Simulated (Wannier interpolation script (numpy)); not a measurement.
# IrPt under strain: spin Hall conductivity

IrPt, trigonal, space group R3̄m (No. 166); a = 2.785 Å and c = 13.499 Å. The run is a PBE calculation with spin–orbit coupling in the unnamed code; Wannier functions (6 × 6 × 6 k-points) carry it to the 54 × 54 × 54 points of the sum, with Fermi occupations at 300 K. The component σ^z_xy gives the flow along x of spin along z when the field points along y; the unit is (ħ/e) S/cm, and numbers given in ħ/2e are twice as large. Here x lies along a and z along c. The other runs scale all edges of this cell.

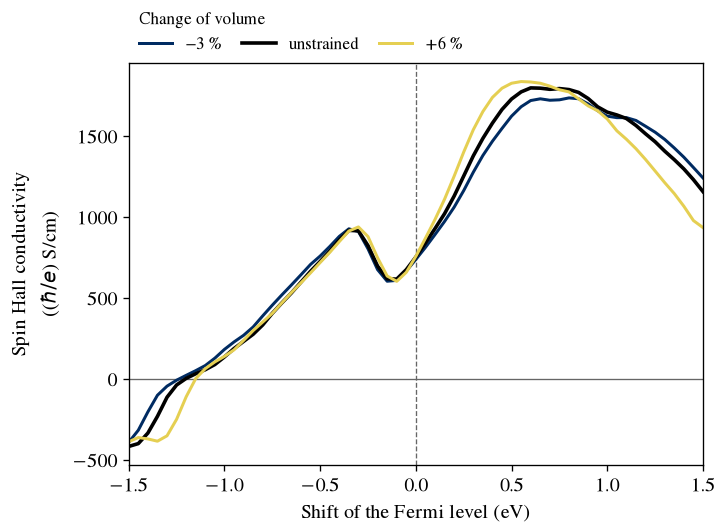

| change of volume | cell volume (Å³) | spin Hall conductivity σ^z_xy at the Fermi level ((ħ/e) S/cm) |
| --- | --- | --- |
| −3 % | 29.31 | 737 |
| unstrained | 30.22 | 752 |
| +6 % | 32.03 | 756 |

At the Fermi level the spin Hall conductivity σ^z_xy stays within 737 to 756 (ħ/e) S/cm over the series. Each curve has its own Fermi level as zero. Impurity scattering (skew scattering, side jump) isn't included. The run says nothing on whether this crystal structure is the stable one.

Measured cost of the runs behind these results (Wannier interpolation script, sums over meshes up to 54×54×54, PBE, spin-orbit, IrPt, 2 atoms, k-mesh 6×6×6, cutoff 420 eV): 3 runs, 71 s to 2 min each, on 4 threads of Intel Xeon Platinum 8488C (Sapphire Rapids), shared host.

Each time is that of one step. Some steps read the files of earlier runs, which need not all be listed here.
